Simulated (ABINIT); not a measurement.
Run report: ScPt3, positron calculation (part 1 of 2)

The run: positron calculation of ScPt3 (Pm-3m, 4 atoms in the cell). Method and program: Kohn-Sham DFT of a periodic cell, LDA, JTH PAW LDA v2.0, no spin polarisation (ABINIT 10.8.3).

The structure derives from an entry of the Crystallography Open Database. The geometry was changed: volume scaled by 0.92.

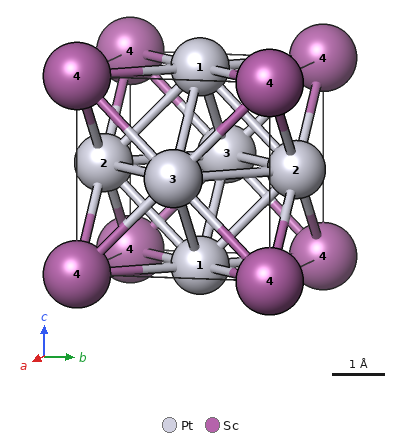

*The input geometry (ball-and-stick view of the cell of the calculation, seen slightly off an axis; atoms are numbered from 1 in the order of the input). An atom can appear more than once, as a periodic image.*

Near neighbours in the periodic cell (some may lie outside the picture): Pt has 8 Pt at 2.72 Å and 4 Sc at 2.72 Å; Sc has 12 Pt at 2.72 Å.

## The input
```
# Datasets
ndtset 2

# Pseudopotentials
pp_dirpath "./"
pseudos "Pt.LDA_PW-JTH.xml, Sc.LDA_PW-JTH.xml"

# Structure
structure "poscar:POSCAR"
natom 4
chkprim 0
chksymtnons 0
tolsym 1.0e-6

# Plane-wave basis
ecut 13.0
pawecutdg 26.0

# Exchange and correlation
ixc 7

# SCF cycle
nstep 80

# Output
iomode 3
prteig 0
prtebands 0
prtwf 0

# Dataset 1: electrons
kptopt1 1
ngkpt1 5 5 5
nshiftk1 1
shiftk1 0.0 0.0 0.0
nband1 25
occopt1 4
tsmear1 0.00734986
tolvrs1 1.0e-10
prtden1 1

# Dataset 2: positron in the electrons' density
positron2 1
ixcpositron2 31
getden2 1
kptopt2 0
nkpt2 1
kpt2 0.0 0.0 0.0
nband2 1
occopt2 2
occ2 1.0
posocc2 1.0
toldfe2 1.0e-7
nline2 10
nnsclo2 2
optforces2 0
optstress2 0
prtden2 0
```

## File POSCAR
```
ScPt3
1.0
    3.8495065742      0.0000000000      0.0000000000
    0.0000000000      3.8495065742      0.0000000000
    0.0000000000      0.0000000000      3.8495065742
Pt Sc
3 1
Direct
    0.5000000000      0.5000000000      0.0000000000  Pt
    0.5000000000      0.0000000000      0.5000000000  Pt
    0.0000000000      0.5000000000      0.5000000000  Pt
    0.0000000000      0.0000000000      0.0000000000  Sc
```

Run on 1 thread of Arm Neoverse V1, 112 GiB of memory available, shared host.

Launch command:
```bash
abinit run.abi > log 2>&1
```

## What the program printed
```
.Version 10.8.3 of ABINIT
 DATASET    1 : space group Pm -3 m (#221); Bravais cP (primitive cubic)
================================================================================
 Values of the parameters that define the memory need for DATASET  1.
     intxc =       0    ionmov =       0      iscf =      17    lmnmax =      18
     lnmax =       6     mgfft =      24  mpssoang =       3    mqgrid =    3001
     natom =       4  nloc_mem =       2    nspden =       1   nspinor =       1
    nsppol =       1      nsym =      48    n1xccc =       1    ntypat =       2
    occopt =       4   xclevel =       1
       mpw =         877          nfft =       13824          nkpt =          10
 PAW method is used; the additional fine FFT grid is defined by:
   mgfftf=        36    nfftf =     46656
================================================================================
================================================================================

 DATASET    2 : space group Pm -3 m (#221); Bravais cP (primitive cubic)
================================================================================
 Values of the parameters that define the memory need for DATASET  2.
     intxc =       0    ionmov =       0      iscf =      17    lmnmax =      18
     lnmax =       6     mgfft =      24  mpssoang =       3    mqgrid =    3001
     natom =       4  nloc_mem =       2    nspden =       1   nspinor =       1
    nsppol =       1      nsym =      48    n1xccc =       1    ntypat =       2
    occopt =       2   xclevel =       1
       mpw =         424          nfft =       13824          nkpt =           1
 PAW method is used; the additional fine FFT grid is defined by:
   mgfftf=        36    nfftf =     46656
================================================================================
================================================================================

--------------------------------------------------------------------------------
------------- Echo of variables that govern the present computation ------------
--------------------------------------------------------------------------------
 -outvars: echo values of preprocessed input variables --------
            acell      1.0000000000E+00  1.0000000000E+00  1.0000000000E+00 Bohr
              amu      1.95080000E+02  4.49559100E+01
          chkprim           0
      chksymtnons           0
             ecut      1.30000000E+01 Hartree
           getden1          0
           getden2          1
              ixc           7
      ixcpositron1          1
      ixcpositron2         31
           jdtset        1    2
           kptopt1          1
           kptopt2          0
         kptrlatt        5    0    0      0    5    0      0    0    5
          kptrlen1     3.63725657E+01
          kptrlen2     3.00000000E+01
            natom           4
            nband1         25
            nband2          1
           ndtset           2
            ngfft          24      24      24
          ngfftdg          36      36      36
             nkpt1         10
             nkpt2          1
            nline1          4
            nline2         10
           nnsclo1          0
           nnsclo2          2
            nstep          80
             nsym          48
           ntypat           2
           occopt1          4
           occopt2          2
        optforces1          2
        optforces2          0
        optstress1          1
        optstress2          0
        pawecutdg      2.60000000E+01 Hartree
         positron1          0
         positron2          1
           prtden1          1
           prtden2          0
        prtebands           0
           prteig           0
            prtwf           0
            rprim      7.2745131451E+00  0.0000000000E+00  0.0000000000E+00
                       0.0000000000E+00  7.2745131451E+00  0.0000000000E+00
                       0.0000000000E+00  0.0000000000E+00  7.2745131451E+00
           shiftk1     0.00000000E+00  0.00000000E+00  0.00000000E+00
           shiftk2     5.00000000E-01  5.00000000E-01  5.00000000E-01
          spgroup         221
           toldfe1     0.00000000E+00 Hartree
           toldfe2     1.00000000E-07 Hartree
           tolsym      1.00000000E-06
           tolvrs1     1.00000000E-10
           tolvrs2     0.00000000E+00
           tsmear1     7.34986000E-03 Hartree
           tsmear2     1.00000000E-02 Hartree
            typat      1  1  1  2
           useylm           1
           xangst      1.9247532871E+00  1.9247532871E+00  0.0000000000E+00
                       1.9247532871E+00  0.0000000000E+00  1.9247532871E+00
                       0.0000000000E+00  1.9247532871E+00  1.9247532871E+00
                       0.0000000000E+00  0.0000000000E+00  0.0000000000E+00
            xcart      3.6372565726E+00  3.6372565726E+00  0.0000000000E+00
                       3.6372565726E+00  0.0000000000E+00  3.6372565726E+00
                       0.0000000000E+00  3.6372565726E+00  3.6372565726E+00
                       0.0000000000E+00  0.0000000000E+00  0.0000000000E+00
             xred      5.0000000000E-01  5.0000000000E-01  0.0000000000E+00
                       5.0000000000E-01  0.0000000000E+00  5.0000000000E-01
                       0.0000000000E+00  5.0000000000E-01  5.0000000000E-01
                       0.0000000000E+00  0.0000000000E+00  0.0000000000E+00
            znucl       78.00000   21.00000

================================================================================

 chkinp: Checking input parameters for consistency, jdtset=   1.

 chkinp: Checking input parameters for consistency, jdtset=   2.

================================================================================
== DATASET  1 ==================================================================

--- !DatasetInfo
iteration_state: {dtset: 1, }
dimensions: {natom: 4, nkpt: 10, mband: 25, nsppol: 1, nspinor: 1, nspden: 1, mpw: 877, }
cutoff_energies: {ecut:  13.0, pawecutdg:  26.0, }
electrons: {nelect:   4.10000000E+01, charge:   0.00000000E+00, occopt:   4.00000000E+00, tsmear:   7.34986000E-03, }
meta: {optdriver: 0, ionmov: 0, optcell: 0, iscf: 17, paral_kgb: 0, }
...

 Exchange-correlation functional for the present dataset will be:
  LDA: Perdew-Wang 92 LSD fit to Ceperley-Alder data - ixc=7
  J.P.Perdew and Y.Wang, PRB 45, 13244 (1992)

 Real(R)+Recip(G) space primitive vectors, cartesian coordinates (Bohr,Bohr^-1):
 R(1)=  7.2745131  0.0000000  0.0000000  G(1)=  0.1374662  0.0000000  0.0000000
 R(2)=  0.0000000  7.2745131  0.0000000  G(2)=  0.0000000  0.1374662  0.0000000
 R(3)=  0.0000000  0.0000000  7.2745131  G(3)=  0.0000000  0.0000000  0.1374662
 Unit cell volume ucvol=  3.8495663E+02 bohr^3
 Angles (23,13,12)=  9.00000000E+01  9.00000000E+01  9.00000000E+01 degrees

 Coarse grid specifications (used for wave-functions):

 getcut: wavevector=  0.0000  0.0000  0.0000  ngfft=  24  24  24
         ecut(hartree)=     13.000   => boxcut(ratio)=   2.03269

 Fine grid specifications (used for densities):

 getcut: wavevector=  0.0000  0.0000  0.0000  ngfft=  36  36  36
         ecut(hartree)=     26.000   => boxcut(ratio)=   2.15599

--- Pseudopotential description ------------------------------------------------
- pspini: atom type   1  psp file is ./Pt.LDA_PW-JTH.xml
 Pseudopotential format is: paw10
 basis_size (lnmax)=  6 (lmn_size= 18), orbitals=   0   0   1   1   2   2
 Spheres core radius: rc_sph= 2.51621648
 Shapefunction is SIN type: shapef(r)=[sin(pi*r/rshp)/(pi*r/rshp)]**2
 Radius for shape functions =  2.25451594
 Compensation charge density is not taken into account in XC energy/potential

- pspini: atom type   2  psp file is ./Sc.LDA_PW-JTH.xml
 Pseudopotential format is: paw10
 basis_size (lnmax)=  6 (lmn_size= 18), orbitals=   0   0   1   1   2   2
 Spheres core radius: rc_sph= 2.41050872
 Shapefunction is BESSEL type: shapef(r,l)=aa(1,l)*jl(q(1,l)*r)+aa(2,l)*jl(q(2,l)*r)
 Radius for shape functions =  2.10063212
 Compensation charge density is not taken into account in XC energy/potential

   4.40480995E+03                                ecore*ucvol(ha*bohr**3)
--------------------------------------------------------------------------------

================================================================================

--- !BeginCycle
iteration_state: {dtset: 1, }
solver: {iscf: 17, nstep: 80, nline: 4, wfoptalg: 10, }
tolerances: {tolvrs: 1.00E-10, }
...

     iter   Etot(hartree)      deltaE(h)  residm     nres2
 ETOT  1  -128.34831722055    -1.283E+02 4.028E-01 3.606E+01
 ETOT  2  -128.96500672731    -6.167E-01 3.096E-01 2.325E+01
 ETOT  3  -128.81760053129     1.474E-01 5.967E-02 2.568E+00
 ETOT  4  -128.80596546210     1.164E-02 2.013E-02 9.217E-01
 ETOT  5  -128.81595347480    -9.988E-03 1.326E-02 1.405E+00
 ETOT  6  -128.80603012471     9.923E-03 5.818E-03 4.355E-01
 ETOT  7  -128.80590492007     1.252E-04 2.080E-03 2.441E-01
 ETOT  8  -128.80518974883     7.152E-04 8.266E-04 9.338E-02
 ETOT  9  -128.80547380495    -2.841E-04 2.437E-03 6.442E-02
 ETOT 10  -128.80610714038    -6.333E-04 2.134E-04 1.287E-01
 ETOT 11  -128.80553614359     5.710E-04 2.993E-04 3.587E-02
 ETOT 12  -128.80555983189    -2.369E-05 1.122E-04 3.050E-02
 ETOT 13  -128.80548678590     7.305E-05 1.397E-04 5.873E-03
 ETOT 14  -128.80546738895     1.940E-05 9.404E-05 8.462E-05
 ETOT 15  -128.80548368594    -1.630E-05 1.082E-05 1.877E-04
 ETOT 16  -128.80548760215    -3.916E-06 1.185E-05 3.927E-05
 ETOT 17  -128.80548868548    -1.083E-06 4.478E-05 6.892E-06
 ETOT 18  -128.80548916212    -4.766E-07 7.361E-06 1.554E-06
 ETOT 19  -128.80548936980    -2.077E-07 3.003E-05 2.380E-07
 ETOT 20  -128.80548946001    -9.020E-08 5.207E-06 6.105E-07
 ETOT 21  -128.80548950071    -4.070E-08 2.202E-05 4.629E-07
 ETOT 22  -128.80548952463    -2.392E-08 4.017E-06 1.226E-06
 ETOT 23  -128.80548952738    -2.754E-09 1.633E-05 5.138E-07
 ETOT 24  -128.80548952947    -2.090E-09 3.015E-06 3.019E-07
 ETOT 25  -128.80548953035    -8.852E-10 1.181E-05 1.424E-07
 ETOT 26  -128.80548953111    -7.591E-10 2.175E-06 9.146E-08
 ETOT 27  -128.80548953191    -7.922E-10 8.375E-06 1.087E-07
 ETOT 28  -128.80548953168     2.296E-10 1.602E-06 3.656E-08
 ETOT 29  -128.80548953177    -9.783E-11 5.995E-06 2.395E-08
 ETOT 30  -128.80548953179    -1.629E-11 1.192E-06 1.755E-08
 ETOT 31  -128.80548953187    -8.254E-11 4.376E-06 1.269E-08
 ETOT 32  -128.80548953191    -4.169E-11 8.858E-07 1.117E-08
 ETOT 33  -128.80548953193    -1.802E-11 3.219E-06 4.853E-09
 ETOT 34  -128.80548953195    -1.791E-11 6.626E-07 3.091E-09
 ETOT 35  -128.80548953197    -2.117E-11 2.399E-06 5.329E-09
 ETOT 36  -128.80548953197     5.457E-12 5.039E-07 4.369E-09
 ETOT 37  -128.80548953195     1.234E-11 1.820E-06 1.841E-09
 ETOT 38  -128.80548953195     5.969E-13 3.895E-07 6.072E-10
 ETOT 39  -128.80548953195     2.416E-12 1.403E-06 2.463E-11

 At SCF step   39       nres2   =  2.46E-11 < tolvrs=  1.00E-10 =>converged.

 Cartesian components of stress tensor (hartree/bohr^3)
  sigma(1 1)= -5.24012048E-04  sigma(3 2)=  0.00000000E+00
  sigma(2 2)= -5.24012048E-04  sigma(3 1)=  0.00000000E+00
  sigma(3 3)= -5.24012048E-04  sigma(2 1)=  0.00000000E+00

--- !ResultsGS
iteration_state: {dtset: 1, }
comment   : Summary of ground state results
lattice_vectors:
- [  7.2745131,   0.0000000,   0.0000000, ]
- [  0.0000000,   7.2745131,   0.0000000, ]
- [  0.0000000,   0.0000000,   7.2745131, ]
lattice_lengths: [   7.27451,    7.27451,    7.27451, ]
lattice_angles: [ 90.000,  90.000,  90.000, ] # degrees, (23, 13, 12)
lattice_volume:   3.8495663E+02
convergence: {deltae:  2.416E-12, res2:  2.463E-11, residm:  1.403E-06, diffor: null, }
etotal    :  -1.28805490E+02
entropy   :   0.00000000E+00
fermie    :   3.95790747E-01
cartesian_stress_tensor: # hartree/bohr^3
- [ -5.24012048E-04,   0.00000000E+00,   0.00000000E+00, ]
- [  0.00000000E+00,  -5.24012048E-04,   0.00000000E+00, ]
- [  0.00000000E+00,   0.00000000E+00,  -5.24012048E-04, ]
pressure_GPa:   1.5417E+01
xred      :
- [  5.0000E-01,   5.0000E-01,   0.0000E+00, Pt]
- [  5.0000E-01,   0.0000E+00,   5.0000E-01, Pt]
- [  0.0000E+00,   5.0000E-01,   5.0000E-01, Pt]
- [  0.0000E+00,   0.0000E+00,   0.0000E+00, Sc]
cartesian_forces: # hartree/bohr
- [ -0.00000000E+00,  -0.00000000E+00,  -0.00000000E+00, ]
- [ -0.00000000E+00,  -0.00000000E+00,  -0.00000000E+00, ]
- [ -0.00000000E+00,  -0.00000000E+00,  -0.00000000E+00, ]
- [ -0.00000000E+00,  -0.00000000E+00,  -0.00000000E+00, ]
force_length_stats: {min:   0.00000000E+00, max:   0.00000000E+00, mean:   0.00000000E+00, }
...

 Integrated electronic density in atomic spheres:
 ------------------------------------------------
 Atom  Sphere_radius  Integrated_density
    1        2.51622          8.89376342
    2        2.51622          8.89376342
    3        2.51622          8.89376342
    4        2.41051          9.49553684
```

Timing: the ABINIT run behind this (4 atoms in its input) took 28 s of wall time on one thread of Arm Neoverse V1. The machine was shared with other jobs, which can slow a run.
